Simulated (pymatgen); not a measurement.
# X-ray and neutron powder patterns of CaZn

CaZn, trigonal, space group R3̄m (No. 166); a = 4.900 Å and c = 7.984 Å (computed by DFT). The two patterns below are simulations from the same structure, for X-rays of 0.7749 Å and neutrons of 1.909 Å (without magnetic scattering). The axis Q = 4π sin θ/λ doesn’t depend on the wavelength, so lines of the same planes stand at the same place.

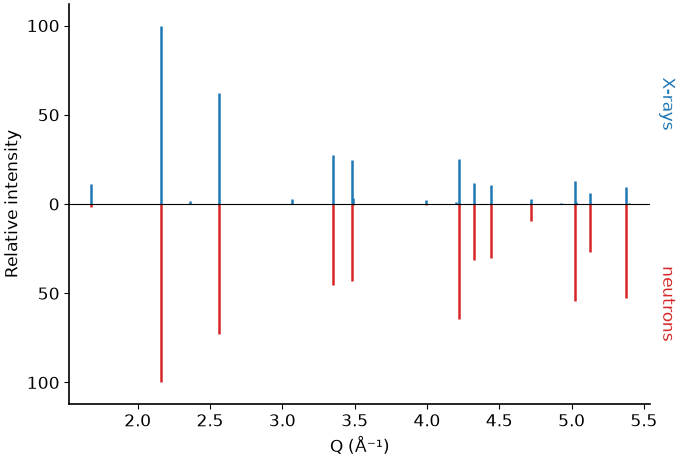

(012), at d = 2.908 Å, is the strongest line with both in the range shown. (116) goes from 10 % with X-rays to 53 % with neutrons. X-rays scatter from electrons, so Zn with 30 of them outweighs Ca with 20, and the atoms' scattering falls off towards high Q. Neutrons scatter from nuclei, without such a fall-off, and with scattering lengths that have nothing to do with the number of electrons: 5.7 fm for Zn and 4.7 fm for Ca. The X-ray pattern was computed with B factors of 0.5 to 0.6 Å², the neutron pattern with the atoms at rest. Both patterns are scaled to their strongest line in the range shown; lines under about 0.5 % are missing. The run says nothing on whether this crystal structure is the stable one.

What the underlying runs cost (pymatgen, CaZn), all on 1 thread of AMD EPYC 9R45 (Zen 5), shared host:

| run | wall time |
| --- | --- |
| X-ray powder pattern | 1.5 s |
| neutron powder pattern | 1.1 s |
